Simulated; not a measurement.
# Geometry relaxation of Ca2CO4 (part 1 of 2)

System: Ca2CO4 (28 atoms in the cell).
Method: DFT, PBE, plane-wave PAW, default files, scalar-relativistic, no spin polarisation.

The structure derives from an entry of the Crystallography Open Database. It belongs to a series of runs on one base structure; here: ions relaxed at fixed cell. Figures and captions count atoms from 1; the log counts them from 0 in places.

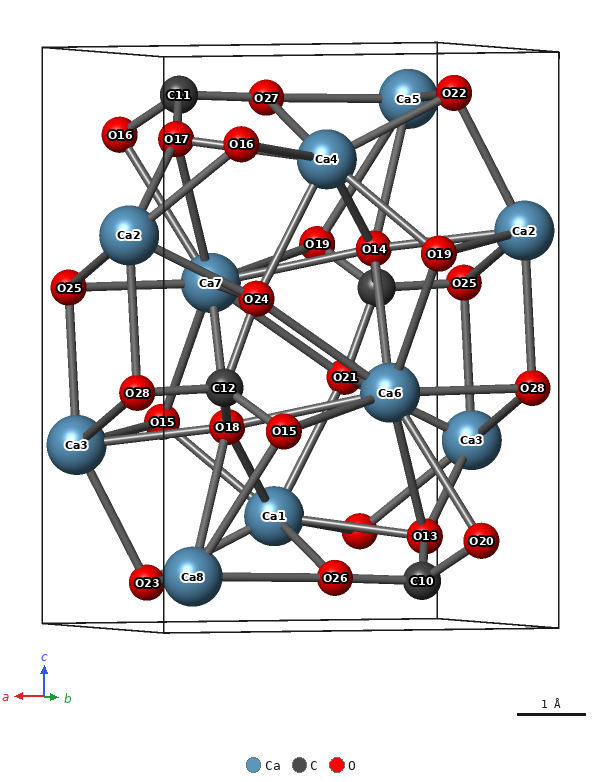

**Figure 1.** The structure as given in the input (ball-and-stick view of the cell of the calculation, seen at an oblique angle; atoms are numbered from 1 in the order of the input).

**Summary**

```csv
quantity,value
outcome,converged
space group (tolerance 0.01 Å),Pnma (62)
electrons treated,192
free energy,−24640.9509 eV
Fermi energy,13.039 eV
gap on the k-point mesh,5.61 eV
pressure,23.82 GPa
final volume,258.24 Å³
field gradient V_zz (10²¹ V/m²),"Ca −3.07, Ca −3.07, Ca −3.07, Ca −3.07, Ca 2.01, Ca 2.01, Ca 2.01, Ca 2.01 (the first 8 of 28 sites)"
largest force (length of the vector) at the end,0.006 eV/Å
final cell,"a = 6.261 Å, b = 4.859 Å, c = 8.488 Å, α = 90.00°, β = 90.00°, γ = 90.00°"
hardware,"2 threads of Arm Neoverse V1, 112 GiB of memory available, shared host"
wall time,72 s (CPU time 2.3 min)
peak memory,0.95 GiB
```

**Notes**

Warnings of the run: the SCF threshold is looser than advised for the printed stress. The cell is under a pressure of 24 GPa at this level, so it is not at its equilibrium volume.

**Input**
```yaml
crystal:
  lattice:
    - [6.2609, 0.0, 0.0]
    - [0.0, 4.8594, 0.0]
    - [0.0, 0.0, 8.4881]
  atoms:
    - { symbol: Ca, position: [0.48959, 0.25, 0.18604] }
    - { symbol: Ca, position: [0.01041, 0.75, 0.68604] }
    - { symbol: Ca, position: [0.98959, 0.25, 0.31396] }
    - { symbol: Ca, position: [0.51041, 0.75, 0.81396] }
    - { symbol: Ca, position: [0.14999, 0.25, 0.9076] }
    - { symbol: Ca, position: [0.35001, 0.75, 0.4076] }
    - { symbol: Ca, position: [0.64999, 0.25, 0.5924] }
    - { symbol: Ca, position: [0.85001, 0.75, 0.0924] }
    - { symbol: C, position: [0.23036, 0.25, 0.58037] }
    - { symbol: C, position: [0.26964, 0.75, 0.08037] }
    - { symbol: C, position: [0.73036, 0.25, 0.91963] }
    - { symbol: C, position: [0.76964, 0.75, 0.41963] }
    - { symbol: O, position: [0.19081, 0.5176, 0.15297] }
    - { symbol: O, position: [0.30919, 0.4824, 0.65297] }
    - { symbol: O, position: [0.69081, 0.9824, 0.34703] }
    - { symbol: O, position: [0.80919, 0.0176, 0.84703] }
    - { symbol: O, position: [0.80919, 0.4824, 0.84703] }
    - { symbol: O, position: [0.69081, 0.5176, 0.34703] }
    - { symbol: O, position: [0.30919, 0.0176, 0.65297] }
    - { symbol: O, position: [0.19081, 0.9824, 0.15297] }
    - { symbol: O, position: [0.31159, 0.25, 0.42654] }
    - { symbol: O, position: [0.18841, 0.75, 0.92654] }
    - { symbol: O, position: [0.81159, 0.25, 0.07346] }
    - { symbol: O, position: [0.68841, 0.75, 0.57346] }
    - { symbol: O, position: [0.00993, 0.25, 0.58726] }
    - { symbol: O, position: [0.49007, 0.75, 0.08726] }
    - { symbol: O, position: [0.50993, 0.25, 0.91274] }
    - { symbol: O, position: [0.99007, 0.75, 0.41274] }
kpoints:
  mp_grid: { grid: [4, 4, 3] }
scf:
  occupations: { method: fermi_dirac, width: 0.02 }
hamiltonian:
  xc: pbe
  pseudopotentials: { kind: paw }
output:
  forces: true
  stress: true
  populations: true
  efg:
    quadrupole_moments_barn: { Ca: -0.0408, O: -0.02558 }
    contact_densities: true
relax:
  f_tol: 0.02
  max_steps: 60
```

Launch command:
```bash
dft run input.yaml --threads 2 --pin off --max-ram 5120MiB --backend cpu --events-out ev --progress --plain --runs-dir out
```

**What the program printed**
```
Warning: output.stress: scf.convergence.dr2_threshold = 1e-7 eV (the SCF's general default) is looser than the 2.8e-9 eV advised for a printed stress (1e-10 eV for each atom of the cell: 28). What an SCF threshold leaves in a stress goes as its square root, and in the free energy as the threshold itself, and one threshold admits the most on a small cell: of the crystals measured, under no hybrid functional and no lock of the moments, on runs that ended without the residual-converged pass, on stresses that held no estimate of that error, the worst erred by over 100 MPa in a component at 1e-7 eV an atom and by under 5 at 1e-10. Every solve of this run answers to scf.convergence.dr2_threshold, and the tensor of one is reported: a single SCF on the reported geometry and on this run's grids (its basis.xc_grid and basis.ecutrho_ratio typed), with scf.convergence.dr2_threshold at 2.8e-9 eV or tighter, prints it and tightens no other solve. Else set scf.convergence.dr2_threshold to 2.8e-9 eV or tighter. The threshold is an SCF's pass mark: one that does not reach it within its budget of iterations ends unconverged, or closes short of it on a stop that the run arms, and scf.convergence.dr2_threshold's page says what that costs each kind of run
Engine: dft, aarch64-unknown-linux-gnu
Pseudopotentials: kind: paw
Pseudopotential: Ca, paw, valence charge 10, recommended cutoff 420 eV (normal), Ca.paw
Pseudopotential: C, paw, valence charge 4, recommended cutoff 420 eV (normal), C.paw
Pseudopotential: O, paw, valence charge 6, recommended cutoff 420 eV (normal), O.paw
Functional definition: PBE
  parameter kappa = 0.804
  parameter beta = 0.06672455060314922
  exchange = pbe_x(kappa = kappa, mu = beta*pi^2/3)
  correlation = pbe_c(beta = beta)
Crystal: 28 atoms, lattice volume = 258.244 Å³
Basis set: ecut = 420 eV, 5065 PW (Γ), exchange–correlation on 90×72×120 points (8 copies of the dense FFT grid, shifted against one another)
Bands: 124, of which v1, the nominal top of the filled ones, is band 96 counted from 1 (95 counted from 0)
Symmetry: 8 space group operations
Space group: Pnma (ITA 62), of the structure as read, at distance tolerance 6.4e-5 Å
k-points: 18 of 48
Non-local potential: Ca, projectors of the file, l = 0: 3, l = 1: 2, l = 2: 2
Non-local potential: C, projectors of the file, l = 0: 2, l = 1: 2, l = 2: 1
Non-local potential: O, projectors of the file, l = 0: 2, l = 1: 2, l = 2: 1
PAW form: soft (Blöchl's): semilocal exchange-correlation on the pseudo side does not see the compensation charge
PAW one-centre angular grid: Ca, 110 points (default); XC on 64 Gauss nodes
PAW one-centre angular grid: C, 110 points (default); XC on 64 Gauss nodes
PAW one-centre angular grid: O, 110 points (default); XC on 64 Gauss nodes
Initial density: superposition of atomic densities (neutral atoms: chi_scale 0, normalization atom), corrected by the library's trained network
Initial wavefunctions: pseudopotential atomic-orbital guess
Functional: x = pbe(κ = 0.804, μ = 0.2195149727645171), c = pbe(β = 0.06672455060314922)
SCF iter   1: F=—  HF=-24640.955021 eV  |F-HF|=—  |Δ(HF+E_count)|=         —  Δρ=3.88e-3  dr2=3.16e-2  ethr=1.77e-3  ⟨swp⟩=10.3  Hψ=11045  notcnv=0  defer=75
preconditioner: auto → Resta (q_TF=auto, 2.597 Å⁻¹)  ε∞=3.9  [insulator: Δε(μ)=5.623 eV  Ē_g=18.038 eV  σ=0.020 eV  W_gap=1.00  n_scr=78 (ndim 8)  ℏωp=30.7 eV  f_vac=0.000  D(μ)=0.00/eV (n_scr^D=0)  ε∞_Penn≈3.9]
SCF iter   2: F=—  HF=-24640.950413 eV  |F-HF|=—  |Δ(HF+E_count)|=   4.61e-3  Δρ=1.82e-3  dr2=6.69e-3  ethr=1.65e-5  ⟨swp⟩=2.4  Hψ=4075  notcnv=0  defer=386
SCF iter   3: F=—  HF=-24640.949417 eV  |F-HF|=—  |Δ(HF+E_count)|=   9.96e-4  Δρ=6.96e-4  dr2=1.36e-3  ethr=3.49e-6  ⟨swp⟩=2.1  Hψ=2868  notcnv=0  defer=386
SCF iter   4: F=—  HF=-24640.949280 eV  |F-HF|=—  |Δ(HF+E_count)|=   1.36e-4  Δρ=1.67e-4  dr2=6.35e-5  ethr=7.06e-7  ⟨swp⟩=2.0  Hψ=3074  notcnv=0  defer=386
iter 5 did not close the SCF: its close was put off for the readings that it lacked (scf_convergence_deferred on its scf_iter line)
SCF iter   5: F=-24640.949284 eV  HF=-24640.949284 eV  |F-HF|=6.78e-8  |Δ(HF+E_count)|=   3.55e-6  Δρ=4.76e-5  dr2=3.43e-6  ethr=3.31e-8  ⟨swp⟩=2.2  Hψ=3442  notcnv=0  defer=386
SCF iter   6: F=-24640.949285 eV  HF=-24640.949285 eV  |F-HF|=2.10e-7  |Δ(HF+E_count)|=   9.89e-7  Δρ=2.10e-5  dr2=6.92e-7  ethr=1.78e-9  ⟨swp⟩=2.0  Hψ=7024  notcnv=0
SCF 1 converged in 6 iterations: F = -24640.949285 eV  dr2 = 6.92e-7
  greatest PAW one-centre occupation: 0.996 electrons in one spin orbital (limit 2), on the Ca atom at site 3 (counted from 0), in its partial waves of l = 0
relax step   1: F+E_penalty+E_count = -24640.94928454 eV  Δ(F+E_penalty+E_count) = +0.000e0 eV  max|allowed force component| = 9.719e-2 eV/Å  Δτ_max = 0.0000 Å  (6 SCF iters, dr2 threshold 1.00e-5 eV, accepted)
Initial density: handed on by an earlier stage of this run
Initial wavefunctions: those handed on with the density
iter 1 solved again at ethr=1.76e-7 eV; its pass at ethr=3.10e-3 eV (dr2=3.39e-4 eV) is discarded
SCF iter   1: F=—  HF=-24640.951614 eV  |F-HF|=—  |Δ(HF+E_count)|=         —  Δρ=5.67e-4  dr2=3.55e-4  ethr=1.76e-7  ⟨swp⟩=2.0  Hψ=6398  notcnv=0  defer=386
preconditioner: auto → Resta (q_TF=auto, 2.597 Å⁻¹)  ε∞=3.9  [insulator: Δε(μ)=5.615 eV  Ē_g=18.049 eV  σ=0.020 eV  W_gap=1.00  n_scr=78 (ndim 8)  ℏωp=30.7 eV  f_vac=0.000  D(μ)=0.00/eV (n_scr^D=0)  ε∞_Penn≈3.9]
SCF iter   2: F=—  HF=-24640.950708 eV  |F-HF|=—  |Δ(HF+E_count)|=   9.06e-4  Δρ=2.53e-4  dr2=5.69e-5  ethr=1.76e-7  ⟨swp⟩=3.0  Hψ=3430  notcnv=0  defer=386
SCF iter   3: F=—  HF=-24640.950703 eV  |F-HF|=—  |Δ(HF+E_count)|=   4.74e-6  Δρ=7.98e-5  dr2=6.95e-6  ethr=2.97e-8  ⟨swp⟩=2.6  Hψ=3453  notcnv=0  defer=386
SCF iter   4: F=-24640.950703 eV  HF=-24640.950703 eV  |F-HF|=2.96e-9  |Δ(HF+E_count)|=   3.18e-7  Δρ=1.50e-5  dr2=4.01e-7  ethr=3.07e-10  ⟨swp⟩=3.0  Hψ=8188  notcnv=0
SCF 2 converged in 4 iterations: F = -24640.950703 eV  dr2 = 4.01e-7
relax step   2: F+E_penalty+E_count = -24640.95070313 eV  Δ(F+E_penalty+E_count) = -1.419e-3 eV  max|allowed force component| = 3.432e-2 eV/Å  Δτ_max = 0.0023 Å  (4 SCF iters, dr2 threshold 5.90e-7 eV, accepted)
SCF iter   1: F=—  HF=-24640.951867 eV  |F-HF|=—  |Δ(HF+E_count)|=         —  Δρ=3.37e-4  dr2=2.45e-4  ethr=5.38e-7  ⟨swp⟩=3.4  Hψ=4869  notcnv=0  defer=386
preconditioner: auto → Resta (q_TF=auto, 2.597 Å⁻¹)  ε∞=3.9  [insulator: Δε(μ)=5.618 eV  Ē_g=18.049 eV  σ=0.020 eV  W_gap=1.00  n_scr=78 (ndim 8)  ℏωp=30.7 eV  f_vac=0.000  D(μ)=0.00/eV (n_scr^D=0)  ε∞_Penn≈3.9]
SCF iter   2: F=—  HF=-24640.951797 eV  |F-HF|=—  |Δ(HF+E_count)|=   6.92e-5  Δρ=1.37e-4  dr2=3.33e-5  ethr=1.27e-7  ⟨swp⟩=2.0  Hψ=3305  notcnv=0  defer=386
SCF iter   3: F=—  HF=-24640.950871 eV  |F-HF|=—  |Δ(HF+E_count)|=   9.26e-4  Δρ=4.80e-5  dr2=4.67e-6  ethr=1.73e-8  ⟨swp⟩=2.0  Hψ=3356  notcnv=0  defer=386
SCF iter   4: F=—  HF=-24640.950870 eV  |F-HF|=—  |Δ(HF+E_count)|=   9.50e-7  Δρ=1.26e-5  dr2=3.17e-7  ethr=2.43e-9  ⟨swp⟩=2.2  Hψ=3102  notcnv=0  defer=386
SCF iter   5: F=-24640.950870 eV  HF=-24640.950870 eV  |F-HF|=7.23e-9  |Δ(HF+E_count)|=   1.38e-8  Δρ=4.60e-6  dr2=3.36e-8  ethr=5.21e-11  ⟨swp⟩=4.1  Hψ=6724  notcnv=0
SCF 3 converged in 5 iterations: F = -24640.950870 eV  dr2 = 3.36e-8
relax step   3: F+E_penalty+E_count = -24640.95087034 eV  Δ(F+E_penalty+E_count) = -1.672e-4 eV  max|allowed force component| = 5.461e-3 eV/Å  Δτ_max = 0.0015 Å  (5 SCF iters, accepted)
```

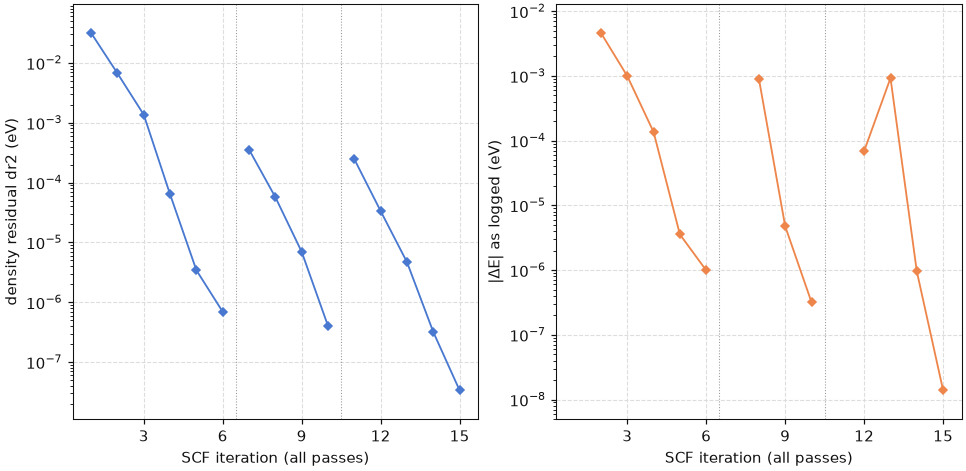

**Figure 2.** Convergence of the self-consistent field: density residual dr2 and size of the energy change against the SCF iteration. The dotted lines part the SCF passes of the relaxation: geometry steps, rejected trials and re-solves on a re-selected basis. The passes take 6, 4 and 5 iterations.

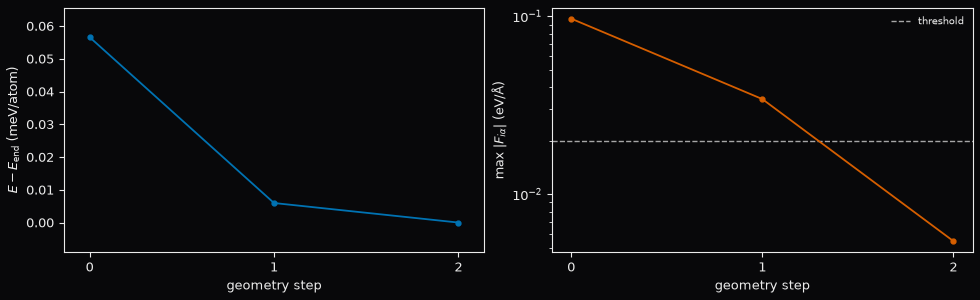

**Figure 3.** Progress of the relaxation, step by step (the first geometry is step 0 here and step 1 in the log). The energy falls by 0.1 meV per atom in 2 geometry steps. The largest force component goes from 0.097 to 0.0055 eV/Å. The atoms keep their places (all moves are under 0.005 Å). The lattice vectors keep their values. The space group stays Pnma (No. 62).

```
NSCF: frozen V_eff on 18 k-points
the band table was solved once a step of the walk had ended and its energy, with any forces and stress, was formed, with the checks that follow a solve (11017 applications of the Hamiltonian). They found nothing against the state; the energy, forces and stress were not computed again (output.eigenvalues in the input reference)
SCF converged after 5 iterations
Free energy (F): -24640.950870 eV
Harris-Foulkes:  -24640.950870 eV  (|F-HF|=7.23e-9)
Internal energy: -24640.950870 eV  (E = F + TS)
E sigma→0 (E₀):  -24640.950870 eV
Fermi energy:    13.038718 eV
--- Per-component energies (eV) ---
  E_band       = -500.095046
  E_kinetic    = 5491.496091
  E_local      = -9047.666242  (includes V_loc(G=0)·N_el)
  E_nonlocal   = 1387.246651
  E_hartree    = 2977.686943
  E_xc         = -2504.079442
  E_vxc        = -3160.251453  (∫ρ·V_xc dr)
  E_paw        = -9803.364821  (= ΣΔE_a)
  E_vpaw       = -1126.340839  (= ΣTr[D̂ρ^β])
  E_aug_tail   = 0.040029  (compensation charges beyond the density's cutoff)
  E_ewald      = -13142.310080
  E_smearing   = -0.000000  (= −TS)
  E_closure    = -0.000000  (closes the sum)
  Σ components = -24640.950870   (vs F -24640.950870, Δ=0.00e0)
--- Forces (eV/Å), atoms counted from 1 ---
  atom   1  Ca     0.00206175     0.00000000     0.00373970
  atom   2  Ca    -0.00206175     0.00000000     0.00373970
  atom   3  Ca     0.00206175     0.00000000    -0.00373970
  atom   4  Ca    -0.00206175     0.00000000    -0.00373970
  atom   5  Ca    -0.00457423     0.00000000    -0.00098537
  atom   6  Ca     0.00457423     0.00000000    -0.00098537
  atom   7  Ca    -0.00457423     0.00000000     0.00098537
  atom   8  Ca     0.00457423     0.00000000     0.00098537
  atom   9  C      0.00213272    -0.00000000     0.00435634
  atom  10  C     -0.00213272    -0.00000000     0.00435634
  atom  11  C      0.00213272    -0.00000000    -0.00435634
  atom  12  C     -0.00213272     0.00000000    -0.00435634
  atom  13  O     -0.00003540    -0.00183661     0.00000955
  atom  14  O      0.00003540     0.00183661     0.00000955
  atom  15  O     -0.00003540     0.00183661    -0.00000955
  atom  16  O      0.00003540    -0.00183661    -0.00000955
  atom  17  O      0.00003540     0.00183661    -0.00000955
  atom  18  O     -0.00003540    -0.00183661    -0.00000955
  atom  19  O      0.00003540    -0.00183661     0.00000955
  atom  20  O     -0.00003540     0.00183661     0.00000955
  atom  21  O     -0.00273092     0.00000000    -0.00546078
  atom  22  O      0.00273092    -0.00000000    -0.00546078
  atom  23  O     -0.00273092     0.00000000     0.00546078
  atom  24  O      0.00273092     0.00000000     0.00546078
  atom  25  O     -0.00250623     0.00000000    -0.00170213
  atom  26  O      0.00250623     0.00000000    -0.00170213
  atom  27  O     -0.00250623     0.00000000     0.00170213
  atom  28  O      0.00250623     0.00000000     0.00170213
  max |Σ_I F_I| component: 1.73e-18 eV/Å
--- Stress (GPa, compression-positive) ---
       23.660598       0.000000       0.000000
        0.000000      23.882730       0.000000
        0.000000       0.000000      23.931101
  P = ⅓ Tr σ = 23.8248 GPa (238.248 kbar)
--- PAW observables at the nuclei: V_zz in 10²¹ V/m², potentials from the cell's mean, atoms counted from 1 ---
  atom   1  Ca V_zz =    -3.068801   η = 0.6405   by run symmetry: allowed   C_q = +3.0275 MHz
            electrostatic potential = -2220.045089 V   contact ρ = 41253.279824 e/Å³
  atom   2  Ca V_zz =    -3.068801   η = 0.6405   by run symmetry: allowed   C_q = +3.0275 MHz
            electrostatic potential = -2220.045089 V   contact ρ = 41253.279824 e/Å³
  atom   3  Ca V_zz =    -3.068801   η = 0.6405   by run symmetry: allowed   C_q = +3.0275 MHz
            electrostatic potential = -2220.045089 V   contact ρ = 41253.279824 e/Å³
  atom   4  Ca V_zz =    -3.068801   η = 0.6405   by run symmetry: allowed   C_q = +3.0275 MHz
            electrostatic potential = -2220.045089 V   contact ρ = 41253.279824 e/Å³
  atom   5  Ca V_zz =    +2.013052   η = 0.2495   by run symmetry: allowed   C_q = -1.9860 MHz
            electrostatic potential = -2218.920675 V   contact ρ = 41252.673039 e/Å³
  atom   6  Ca V_zz =    +2.013052   η = 0.2495   by run symmetry: allowed   C_q = -1.9860 MHz
            electrostatic potential = -2218.920675 V   contact ρ = 41252.673039 e/Å³
  atom   7  Ca V_zz =    +2.013052   η = 0.2495   by run symmetry: allowed   C_q = -1.9860 MHz
            electrostatic potential = -2218.920675 V   contact ρ = 41252.673039 e/Å³
  atom   8  Ca V_zz =    +2.013052   η = 0.2495   by run symmetry: allowed   C_q = -1.9860 MHz
            electrostatic potential = -2218.920675 V   contact ρ = 41252.673039 e/Å³
  atom   9  C  V_zz =    +0.258867   η = 0.1443   by run symmetry: allowed
            electrostatic potential = -413.595493 V   contact ρ = 866.043819 e/Å³
  atom  10  C  V_zz =    +0.258867   η = 0.1443   by run symmetry: allowed
            electrostatic potential = -413.595493 V   contact ρ = 866.043819 e/Å³
  atom  11  C  V_zz =    +0.258867   η = 0.1443   by run symmetry: allowed
            electrostatic potential = -413.595493 V   contact ρ = 866.043819 e/Å³
  atom  12  C  V_zz =    +0.258867   η = 0.1443   by run symmetry: allowed
            electrostatic potential = -413.595493 V   contact ρ = 866.043819 e/Å³
  atom  13  O  V_zz =   +12.541334   η = 0.0618   by run symmetry: allowed   C_q = -7.7571 MHz
            electrostatic potential = -626.192404 V   contact ρ = 2156.081149 e/Å³
  atom  14  O  V_zz =   +12.541334   η = 0.0618   by run symmetry: allowed   C_q = -7.7571 MHz
            electrostatic potential = -626.192404 V   contact ρ = 2156.081149 e/Å³
  atom  15  O  V_zz =   +12.541334   η = 0.0618   by run symmetry: allowed   C_q = -7.7571 MHz
            electrostatic potential = -626.192404 V   contact ρ = 2156.081149 e/Å³
  atom  16  O  V_zz =   +12.541334   η = 0.0618   by run symmetry: allowed   C_q = -7.7571 MHz
            electrostatic potential = -626.192404 V   contact ρ = 2156.081149 e/Å³
  atom  17  O  V_zz =   +12.541334   η = 0.0618   by run symmetry: allowed   C_q = -7.7571 MHz
            electrostatic potential = -626.192404 V   contact ρ = 2156.081149 e/Å³
  atom  18  O  V_zz =   +12.541334   η = 0.0618   by run symmetry: allowed   C_q = -7.7571 MHz
            electrostatic potential = -626.192404 V   contact ρ = 2156.081149 e/Å³
  atom  19  O  V_zz =   +12.541334   η = 0.0618   by run symmetry: allowed   C_q = -7.7571 MHz
            electrostatic potential = -626.192404 V   contact ρ = 2156.081149 e/Å³
  atom  20  O  V_zz =   +12.541334   η = 0.0618   by run symmetry: allowed   C_q = -7.7571 MHz
            electrostatic potential = -626.192404 V   contact ρ = 2156.081149 e/Å³
  atom  21  O  V_zz =   +12.982998   η = 0.0588   by run symmetry: allowed   C_q = -8.0303 MHz
            electrostatic potential = -626.128352 V   contact ρ = 2156.067909 e/Å³
  atom  22  O  V_zz =   +12.982998   η = 0.0588   by run symmetry: allowed   C_q = -8.0303 MHz
            electrostatic potential = -626.128352 V   contact ρ = 2156.067909 e/Å³
  atom  23  O  V_zz =   +12.982998   η = 0.0588   by run symmetry: allowed   C_q = -8.0303 MHz
            electrostatic potential = -626.128352 V   contact ρ = 2156.067909 e/Å³
  atom  24  O  V_zz =   +12.982998   η = 0.0588   by run symmetry: allowed   C_q = -8.0303 MHz
            electrostatic potential = -626.128352 V   contact ρ = 2156.067909 e/Å³
  atom  25  O  V_zz =   +13.789540   η = 0.0474   by run symmetry: allowed   C_q = -8.5291 MHz
            electrostatic potential = -626.242787 V   contact ρ = 2155.921269 e/Å³
  atom  26  O  V_zz =   +13.789540   η = 0.0474   by run symmetry: allowed   C_q = -8.5291 MHz
            electrostatic potential = -626.242787 V   contact ρ = 2155.921269 e/Å³
  atom  27  O  V_zz =   +13.789540   η = 0.0474   by run symmetry: allowed   C_q = -8.5291 MHz
```
